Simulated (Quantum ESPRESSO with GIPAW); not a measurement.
**137Ba and 33S NMR of BaS, calculated**

Aim: the magnetic shielding of every site in BaS.

Calculated with Quantum ESPRESSO with GIPAW 8.0dev (patched build); DFT, PBE, plane-wave PAW (pslibrary 1.0.0 recipes), scalar-relativistic, GIPAW; a patched development version of the program.

## Step 1: Starting point

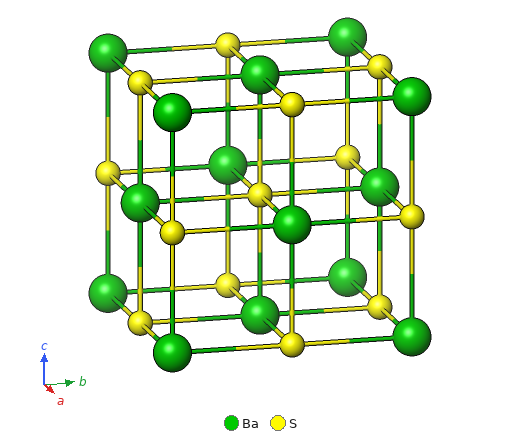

The starting structure, seen slightly off an axis (barium green, sulfur yellow). This picture shows the conventional cell, with its axes. Some periodic images of atoms are drawn too.

As a file:

```cif
data_structure
_symmetry_space_group_name_H-M 'P 1'
_symmetry_Int_Tables_number 1
_cell_length_a 4.5166
_cell_length_b 4.5166
_cell_length_c 4.5166
_cell_angle_alpha 60.000
_cell_angle_beta 60.000
_cell_angle_gamma 60.000
_cell_volume 65.15
loop_
_atom_site_label
_atom_site_type_symbol
_atom_site_fract_x
_atom_site_fract_y
_atom_site_fract_z
_atom_site_occupancy
Ba1 Ba 0.00000 0.00000 0.00000 1
S2 S 0.50000 0.50000 0.50000 1
```

The cell is an entry of the Crystallography Open Database.

## Step 2: The SCF step

First the ground state. The response equations take the occupied wavefunctions as exact, so conv_thr is set much tighter than for an energy. No empty states are asked for: the response is solved without them. The mesh has a spacing of 0.22 Å⁻¹ at most. The PAW files were made with ld1.x from the pslibrary 1.0.0 recipes, with GIPAW reconstruction switched on.

Input file run_scf.py:

```python
from ase import Atoms
from ase.calculators.espresso import Espresso, EspressoProfile

atoms = Atoms(
    ['Ba', 'S'],
    cell=[
        [0.00000000, 3.19375000, 3.19375000],
        [3.19375000, 0.00000000, 3.19375000],
        [3.19375000, 3.19375000, 0.00000000],
    ],
    scaled_positions=[
        [0.00000000, 0.00000000, 0.00000000],
        [0.50000000, 0.50000000, 0.50000000],
    ],
    pbc=True,
)
atoms.calc = Espresso(
    profile=EspressoProfile(command='mpirun -np 4 pw.x -nk 4', pseudo_dir='./'),
    pseudopotentials={
        'Ba': 'Ba.pbe-spn-kjpaw_psl.1.0.0-gipaw.UPF',
        'S': 'S.pbe-n-kjpaw_psl.1.0.0-gipaw.UPF',
    },
    input_data={
        'control': {'calculation': 'scf', 'prefix': 'x', 'outdir': './tmp/'},
        'system': {'ecutwfc': 55, 'ecutrho': 330, 'nbnd': 8},
        'electrons': {'conv_thr': 1.0e-10, 'mixing_beta': 0.7, 'electron_maxstep': 100},
    },
    kpts=(8, 8, 8),
    koffset=(0, 0, 0),
)
print('energy', atoms.get_potential_energy(), 'eV')
```

ASE writes espresso.pwi from it and starts pw.x, whose log goes to espresso.pwo.

Input file espresso.pwi:

```
&CONTROL
   calculation      = 'scf'
   outdir           = './tmp/'
   prefix           = 'x'
   pseudo_dir       = './'
/
&SYSTEM
   nbnd             = 8
   ecutwfc          = 55
   ecutrho          = 330
   ntyp             = 2
   nat              = 2
   ibrav            = 0
/
&ELECTRONS
   electron_maxstep = 100
   conv_thr         = 1e-10
   mixing_beta      = 0.7
/
&IONS
/
&CELL
/
&FCP
/
&RISM
/
ATOMIC_SPECIES
Ba 137.327 Ba.pbe-spn-kjpaw_psl.1.0.0-gipaw.UPF
S 32.06 S.pbe-n-kjpaw_psl.1.0.0-gipaw.UPF

K_POINTS automatic
8 8 8  0 0 0

CELL_PARAMETERS angstrom
0.00000000000000 3.19375000000000 3.19375000000000
3.19375000000000 0.00000000000000 3.19375000000000
3.19375000000000 3.19375000000000 0.00000000000000

ATOMIC_POSITIONS angstrom
Ba 0.0000000000 0.0000000000 0.0000000000  
S 3.1937500000 3.1937500000 3.1937500000
```

The run is started by

```
> python run_scf.py
```

The log of the run:

```text
Warning: card &CELL ignored
Warning: card &FCP ignored
Warning: card &RISM ignored
[...]
as large as its charge; the limit is 4.5
     Functions over the limit replaced by smooth ones with the moment of the charge, as mend_augmentation asks: 4
     This moves results (see INPUT_PW). Waves and levels in the save fit builds from 8.0dev_s219 on
     using ibrav=0 with symmetry is DISCOURAGED, use correct ibrav instead

     bravais-lattice index     =            0
     lattice parameter (alat)  =       8.5352  a.u.
     unit-cell volume          =     439.6725 (a.u.)^3
     number of atoms/cell      =            2
     number of atomic types    =            2
     number of electrons       =        16.00
     number of Kohn-Sham states=            8
     kinetic-energy cutoff     =      55.0000  Ry
     charge density cutoff     =     330.0000  Ry
     scf convergence threshold =      1.0E-10
     mixing beta               =       0.7000
     number of iterations used =            8  plain     mixing
     Exchange-correlation= SLA-PW-PBX-PBC
                           (   1   4   3   4   0   0   0)
[...]
Ba               10.00   137.32700     Ba( 1.00)
     S                 6.00    32.06000     S ( 1.00)

     48 Sym. Ops., with inversion, found
[...]
number of k points=    29
[...]
Dense  grid:    44399 G-vectors     FFT dimensions: (  50,  50,  50)

     Smooth grid:    24213 G-vectors     FFT dimensions: (  45,  45,  45)

     Initial potential from superposition of free atoms

     starting charge      15.9830, renormalised to      16.0000
     Starting wfcs are    9 randomized atomic wfcs

     Self-consistent Calculation

     iteration #  1     ecut=    55.00 Ry     beta= 0.70
     Davidson diagonalization with overlap
     ethr =  1.00E-02,  avg # of iterations =  1.9

     total energy              =    -502.67954741 Ry
     estimated scf accuracy    <       0.17856217 Ry

     iteration #  2     ecut=    55.00 Ry     beta= 0.70
     Davidson diagonalization with overlap
     ethr =  1.12E-03,  avg # of iterations =  3.9

     total energy              =    -502.74742042 Ry
     estimated scf accuracy    <       0.15373558 Ry

     iteration #  3     ecut=    55.00 Ry     beta= 0.70
     Davidson diagonalization with overlap
     ethr =  9.61E-04,  avg # of iterations =  2.0

     total energy              =    -502.77040697 Ry
     estimated scf accuracy    <       0.00357287 Ry

[...]
total energy              =    -502.77417250 Ry
[...]
iteration # 14     ecut=    55.00 Ry     beta= 0.70
     Davidson diagonalization with overlap
     ethr =  8.97E-13,  avg # of iterations =  2.0

     total energy              =    -502.77417250 Ry
     estimated scf accuracy    <          1.4E-10 Ry

     iteration # 15     ecut=    55.00 Ry     beta= 0.70
     Davidson diagonalization with overlap
     ethr =  8.78E-13,  avg # of iterations =  2.2

     End of self-consistent calculation
     [one-electron energies left out]

!    total energy              =    -502.77417250 Ry
     total all-electron energy =    -17069.968266 Ry
     estimated scf accuracy    <          9.0E-12 Ry

     The total energy is the sum of the following terms:
     one-electron contribution =      -3.01341805 Ry
     hartree contribution      =       9.27632979 Ry
     xc contribution           =     -25.46395486 Ry
     ewald contribution        =     -62.49130840 Ry
     one-center paw contrib.   =    -421.08182098 Ry

     convergence has been achieved in  15 iterations
[...]
JOB DONE.
```

The job ended after 15 s (4 MPI ranks of Arm Neoverse V1, shared host; peak memory 0.54 GiB).

It converged in 15 cycles to an estimated accuracy of 9e-12 Ry, on 29 irreducible k-points.

## Step 3: Magnetic response

A uniform field breaks periodicity, so gipaw.x applies it as a wave of small q and takes the limit. It solves for the first-order states, builds the induced current and gets the field at each nucleus by Biot–Savart; the PAW spheres add what the smooth waves miss near the nuclei. pawproj makes the reconstruction use the PAW data sets' own projectors.

Input file nmr.in:

```
&inputgipaw
  job = 'nmr'
  prefix = 'x'
  tmp_dir = './tmp/'
  restart_mode = 'from_scratch'
  verbosity = 'low'
  q_gipaw = 0.01
  spline_ps = .true.
  conv_threshold = 1.0d-11
  use_nmr_macroscopic_shape = .false.
  pawproj(1) = .true.
  pawproj(2) = .true.
/
```

The run is started by

```
> mpirun -np 4 gipaw.x -in nmr.in > nmr.out
```

The log of the run:

```text
[banner, memory and clock lines left out]
[a note of our patched build left out]

     Parallelizing q-star over 1 images

     IMPORTANT: XC functional enforced from input :
     Exchange-correlation= PBE
                           (   1   4   3   4   0   0   0)
     Any further DFT definition will be discarded
     Please, verify this is what you really want

     In Ba.pbe-spn-kjpaw_psl.1.0.0-gipaw.UPF the largest augmentation function (projectors 4 and 5, L = 2) is 15.9 times
     as large as its charge; the limit is 4.5
     Functions over the limit replaced by smooth ones with the moment of the charge, as in the saved run: 4

[...]
projs nearly linearly dependent: l=0  n1,n2= 1, 2  s=  0.99046270
[...]
alpha_pv=     52.0796 eV

     spline_ps is .false., expect some extrapolation errors

     q-space interpolation up to    66.00 Rydberg

     GIPAW job: nmr
     NMR macroscopic correction: no
[...]
Computing the magnetic susceptibility     isolve=0    ethr=  0.1000E-10
     Starting from scratch
     k-point #    1 of    29      pool #  1    cpu time:       0.9
[...]
End of magnetic susceptibility calculation

     f-sum rule (1st term):
           -19.3236         -0.0000          0.0000
             0.0000        -19.3236         -0.0000
             0.0000         -0.0000        -19.3236

     f-sum rule (2nd term):
             0.1915         -0.0000         -0.0000
            -0.0000          0.1915         -0.0000
            -0.0000         -0.0000          0.1915

     f-sum rule (should be   -19.1320):
           -19.1321         -0.0000          0.0000
             0.0000        -19.1321         -0.0000
             0.0000         -0.0000        -19.1321

[... susceptibilities left out ...]
     Contributions to the NMR chemical shifts: -------------------------------

     Macroscopic shape contribution in ppm:                    0.00
             0.0000          0.0000          0.0000
             0.0000          0.0000          0.0000
             0.0000          0.0000          0.0000

     Core contribution in ppm:

     Atom  1  Ba  pos: (  0.000000  0.000000  0.000000)  core sigma:        6129.78
     Atom  2  S   pos: (  0.707107  0.707107  0.707107)  core sigma:         979.79

     Bare contribution in ppm:

     Atom  1  Ba  pos: (  0.000000  0.000000  0.000000)  bare sigma:          78.92
[...]
Atom  2  S   pos: (  0.707107  0.707107  0.707107)  bare sigma:          -7.22
[...]
Diamagnetic contribution in ppm:

     Atom  1  Ba  pos: (  0.000000  0.000000  0.000000)  dia sigma:         -38.71
[...]
Atom  2  S   pos: (  0.707107  0.707107  0.707107)  dia sigma:          -5.41
[...]
Paramagnetic contribution in ppm:

     Atom  1  Ba  pos: (  0.000000  0.000000  0.000000)  para sigma:       -4204.95
[...]
Atom  2  S   pos: (  0.707107  0.707107  0.707107)  para sigma:       -1011.75
[...]
Paramagnetic US occ-occ contribution in ppm:

     Atom  1  Ba  pos: (  0.000000  0.000000  0.000000)  para_oo sigma:          -6.32
[...]
Atom  2  S   pos: (  0.707107  0.707107  0.707107)  para_oo sigma:           2.66
[...]
Paramagnetic US L_R Q_R contribution in ppm:

     Atom  1  Ba  pos: (  0.000000  0.000000  0.000000)  para_lq sigma:        2484.96
[...]
Atom  2  S   pos: (  0.707107  0.707107  0.707107)  para_lq sigma:         133.77
[...]
Total NMR chemical shifts in ppm: ---------------------------------------
     (adopting the Simpson convention for anisotropy and asymmetry)-----------

     Atom  1  Ba  pos: (  0.000000  0.000000  0.000000)  Total sigma:        4443.67
          4443.6686         -0.0000         -0.0000
            -0.0000       4443.6686         -0.0000
            -0.0000         -0.0000       4443.6686

     Ba      1    anisotropy:      0.00    eta:    0.0000
[...]
Atom  2  S   pos: (  0.707107  0.707107  0.707107)  Total sigma:          91.84
            91.8383         -0.0000          0.0000
             0.0000         91.8383          0.0000
             0.0000          0.0000         91.8383

     S       2    anisotropy:      0.00    eta:    0.0000
[...]
```

Elapsed: 1.9 min, on 4 MPI ranks; peak memory 0.33 GiB; 7.6 min of CPU time.

The f-sum rule is met to 1.0e-4 of 19.1 (5.2e-4 %). Converged shieldings require that this miss be small, but a small miss does not prove them. This build smooths some augmentation functions of the files as it reads them, which, it says, moves results; by how much was not measured here.

From the symmetric part of each tensor, with principal values σ11 ≤ σ22 ≤ σ33: σ_iso is their mean, the span is σ33 − σ11 and the skew 3(σ_iso − σ22)/span. (gipaw.x prints an anisotropy in another convention.)

| site | atom no. | atoms in cell | σ_iso (ppm) | span (ppm) | skew |
| --- | --- | --- | --- | --- | --- |
| Ba | 1 | 1 | 4444 | 0 | - |
| S | 2 | 1 | 91.8 | 0.0 | - |

The macroscopic shape term is switched off. For a spherical sample the valence susceptibility of this run would add about 7 ppm to every site, a rough estimate, since the susceptibility converges slowly and lacks part of the PAW terms. Differences within the crystal don't depend on it, but shieldings of different compounds can't be compared to better than a few ppm without it.

Ba and S sit on cubic site symmetry, where the tensor must be isotropic.

## Step 4: Sites, surroundings and shifts

Covalently bonded atoms count as neighbours within 1.18 times the sum of their radii. Otherwise a cation's neighbours lie within 1.2 times its shortest bond (1.3 for large cations, each anion's radius taken off where they differ), and an anion's are the cations that count it.

```csv
site,atom no.,atoms in cell,surroundings,bonds (Å),σ_iso (ppm)
Ba,1,1,BaS6,3.194,4444
S,2,1,bound to Ba6,3.194,91.8
```

## Step 5: Other settings and structures

Each row names what was changed: another mesh tests the sampling of the zone; another functional shows how far the paramagnetic term hangs on the exchange-correlation form; another cutoff tests the basis.

Changes of σ_iso (ppm) against the run above (PBE, cutoffs 55 and 330 Ry, mesh 8×8×8, 8.6 min). Times are CPU times of pw.x and gipaw.x together, on 4 MPI ranks of Arm Neoverse V1, shared host; on a shared host they are rough. A run is marked as doubtful where the f-sum miss passes 0.015 electrons, or that much for each three atoms in larger cells (with Tl, Pb, Hg, Bi or Sn a third of that, or a mesh spacing over 0.26 Å⁻¹), or where the susceptibility is unphysically large.

```csv
run,CPU time,f-sum miss,Ba,S
mesh 10×10×10,13 min,5.0e-4,+0.9,+0.2
LDA,8.4 min,5.0e-4,-115.2,-98.6
cutoffs 40 and 240 Ry (coarse on purpose),4.7 min,0.0016,+0.8,-0.2
mesh 5×5×5 (marked),3.3 min,0.025,-21.2,+1.0
Wu-Cohen,8.5 min,3.0e-4,-55.2,-50.2
```

The largest move is -115.2 ppm, on Ba, from LDA.

## Step 6: What goes wrong with a poor setting

For contrast, the same job on a spoilt input.

Input file scf.in:

```
&control
  calculation = 'scf'
  prefix = 'x'
  outdir = './tmp/'
  pseudo_dir = './'
/
&system
  ibrav = 0
  nat = 2
  ntyp = 2
  ecutwfc = 55
  ecutrho = 330
  nbnd = 8
/
&electrons
  conv_thr = 1.0d-10
  mixing_beta = 0.7
  electron_maxstep = 100
/
ATOMIC_SPECIES
  Ba 137.327 Ba.pbe-spn-kjpaw_psl.1.0.0-gipaw.UPF
  S 32.060 S.pbe-n-kjpaw_psl.1.0.0-gipaw.UPF
CELL_PARAMETERS angstrom
  0.00000000 3.19375000 3.19375000
  3.19375000 0.00000000 3.19375000
  3.19375000 3.19375000 0.00000000
ATOMIC_POSITIONS crystal
  Ba 0.00000000 0.00000000 0.00000000
  S 0.50000000 0.50000000 0.50000000
K_POINTS automatic
  8 8 8 0 0 0
```

The run is started by

```
> mpirun -np 4 pw.x -nk 4 -in scf.in > scf.out
```

This SCF reached its threshold; then the response:

nmr.in: that of step 3 with these lines changed.

```diff
@@ -8,3 +8,3 @@
   spline_ps = .true.
-  conv_threshold = 1.0d-11
+  conv_threshold = 1.0d-04
   use_nmr_macroscopic_shape = .false.
```

The run is started by

```
> mpirun -np 4 gipaw.x -in nmr.in > nmr.out
```

The log of the run:

```text
[banner, memory and clock lines left out]
[a note of our patched build left out]

     Parallelizing q-star over 1 images

     IMPORTANT: XC functional enforced from input :
     Exchange-correlation= PBE
                           (   1   4   3   4   0   0   0)
     Any further DFT definition will be discarded
     Please, verify this is what you really want

     In Ba.pbe-spn-kjpaw_psl.1.0.0-gipaw.UPF the largest augmentation function (projectors 4 and 5, L = 2) is 15.9 times
     as large as its charge; the limit is 4.5
     Functions over the limit replaced by smooth ones with the moment of the charge, as in the saved run: 4

[...]
projs nearly linearly dependent: l=0  n1,n2= 1, 2  s=  0.99046270
[...]
alpha_pv=     52.0796 eV

     spline_ps is .false., expect some extrapolation errors

     q-space interpolation up to    66.00 Rydberg

     GIPAW job: nmr
     NMR macroscopic correction: no
[...]
Computing the magnetic susceptibility     isolve=0    ethr=  0.1000E-03
     Starting from scratch
[...]
Paramagnetic contribution in ppm:

     Atom  1  Ba  pos: (  0.000000  0.000000  0.000000)  para sigma:       -4258.70
[...]
Atom  2  S   pos: (  0.707107  0.707107  0.707107)  para sigma:       -1075.60
[...]
Paramagnetic US occ-occ contribution in ppm:

     Atom  1  Ba  pos: (  0.000000  0.000000  0.000000)  para_oo sigma:         -90.21
[...]
Atom  2  S   pos: (  0.707107  0.707107  0.707107)  para_oo sigma:           5.25
[...]
Paramagnetic US L_R Q_R contribution in ppm:

     Atom  1  Ba  pos: (  0.000000  0.000000  0.000000)  para_lq sigma:        2488.31
[...]
Atom  2  S   pos: (  0.707107  0.707107  0.707107)  para_lq sigma:         131.19
[...]
Total NMR chemical shifts in ppm: ---------------------------------------
     (adopting the Simpson convention for anisotropy and asymmetry)-----------

     Atom  1  Ba  pos: (  0.000000  0.000000  0.000000)  Total sigma:        4306.88
[...]
Ba      1    anisotropy:      0.00    eta:    0.0000
[...]
Atom  2  S   pos: (  0.707107  0.707107  0.707107)  Total sigma:          21.46
[...]
S       2    anisotropy:      0.00    eta:    0.0000
[...]
```

Elapsed: 62 s, on 4 MPI ranks; peak memory 0.33 GiB.

The run ends without an error, but the fault (a loose response threshold) moves σ_iso of Ba by -136.8 ppm (both without the shape term); the f-sum rule is missed by 0.013 electrons. Its numbers are not to be used. The first-order states are not solved.

## Step 7: What came out

```yaml
137ba_shielding_without_shape_term: 4444 ppm
33s_shielding_without_shape_term: 91.8 ppm
```

**Reading.** 137Ba has one site (BaS6), with isotropic shielding 4444 ppm (shape term left out). A shift needs a reference, δ = σ_ref − σ, fixed on measured compounds; for 137Ba of this kind at this level too few were at hand, or they scattered too widely about a line, so none is given. Going to mesh 10×10×10 changes no isotropic shielding by more than 0.92 ppm, so the main run is converged in that respect. A higher cutoff was not carried through on these files. The cheaper run with cutoffs 40 and 240 Ry takes about 55 % of the time and is off by 0.78 ppm on Ba. The largest change with the functional is 115.2 ppm in absolute shielding; part of that drops out once each functional has its own reference line. Spin-orbit coupling is missing, which matters for Ba. The scalar-relativistic files are used with non-relativistic response operators, which weighs most on the heavy atoms' own shieldings. This build of gipaw.x prints that it is not audited and that its numbers are no references by themselves. It also reports spline_ps as false although the input sets it; why was not traced.

[Banner, clock, file and message-heading lines were taken out of the pw.x and gipaw.x logs.]

[Logs are printed without paths, hosts, clocks, repeated set-up lines and the standing remarks that a program may print on its own settings, such as how far it seeks lower states.]

[Hosts, paths, dates, database ids (printed as entryN), source tags and the programs' standing remarks are cut or masked in the printed files.]

[Where no reference line passes its bar on scatter, no shift is given, so a measured shift of this compound may stand uncompared.]
